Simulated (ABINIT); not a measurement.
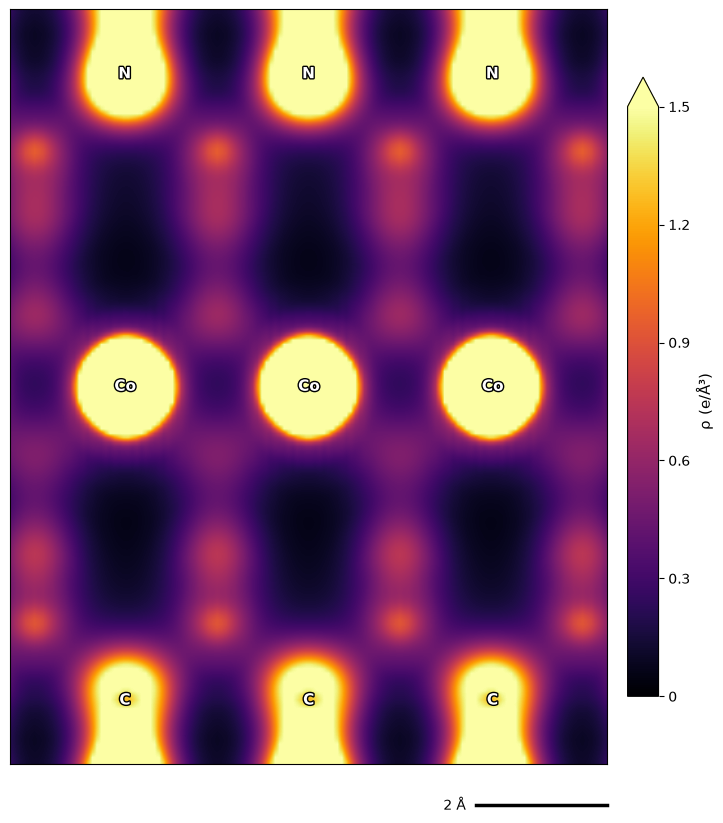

Figure. CoCN. Valence electron density on the (100) plane of the conventional cell.

Space group R3m; a structure from a database of computed crystals, not necessarily the ambient phase; not relaxed (largest force 0.3 eV/Å); computed pressure about −10 GPa in this cell; spin-polarised.

Method: Kohn-Sham DFT of a periodic cell, PBEsol, JTH PAW PBE v2.0 in ABINIT.

In a PAW calculation such maps are meaningful between the atoms, not at the nuclei.

Input file:

```
# Datasets: ground state, then fixed potential
ndtset 2

# Pseudopotentials
pp_dirpath "./"
pseudos "Co.GGA_PBE-JTH.xml, N.GGA_PBE-JTH.xml, C.GGA_PBE-JTH.xml"

# Structure
acell 3.9536670347 3.9536670347 3.9536670347 Angstrom
rprim
     0.3546045273     0.2047310193     0.9123271557
    -0.3546045273     0.2047310193     0.9123271557
     0.0000000000    -0.4094620386     0.9123271557
ntypat 3
znucl 27 7 6
natom 3
typat 1 2 3
xred
     0.0025050000     0.0025050000     0.0025050000
     0.5618340000     0.5618340000     0.5618340000
     0.4448776700     0.4448776700     0.4448776700

# Plane-wave basis
ecut 707.496042 eV
pawecutdg 48.0
pawxcdev 0
pawovlp 30

# Exchange and correlation
ixc -116133

# Bands and occupations
occopt 3
tsmear 0.00183747

# Spin
nsppol 2
spinat
     0.0000000000     0.0000000000     2.0000000000
     0.0000000000     0.0000000000     0.0000000000
     0.0000000000     0.0000000000     0.0000000000

# SCF cycle
nstep 100

# Output
iomode 3
prtwf 0
prteig 0
prtebands 0
enunit 1
prtden1 1
prtvha1 1
prtvclmb1 1
prtpot1 1

# Dataset 1
kptopt1 1
ngkpt1 9 9 9
nshiftk1 1
shiftk1 0.0 0.0 0.0
nband1 18
tolvrs1 1.0e-9

# Dataset 2: bands along G-L-B1
iscf2 -2
getden2 1
nband2 24
nbdbuf2 4
tolwfr2 1.0e-11
kptopt2 -2
ndivsm2 6
prteig2 1
kptbounds2
     0.0000000000     0.0000000000     0.0000000000
     0.5000000000     0.0000000000     0.0000000000
     0.5000000000     0.2002384827    -0.2002384827
```

Launched as:

```sh
abinit run.abi > log 2>&1
```

Below, planes, directions and counts refer to the conventional cell (a = 2.80 Å, b = 2.80 Å, c = 10.82 Å, α = 90.00°, β = 90.00°, γ = 120.00°).

**Interpret the plot.**

- Atoms in the plane: Co, N and C.
- Atoms just off the plane (Co, 0.8 Å away, N, 0.8 Å away and C, 0.8 Å away) can leave unmarked features too.
- Between the atoms the lowest density in this plane is 0.06 e/Å³.

The PBEsol band structure behind this (3 atoms in its input) took 3.6 min on one thread of Intel Xeon 6975P-C (Granite Rapids). The host was shared with other jobs.
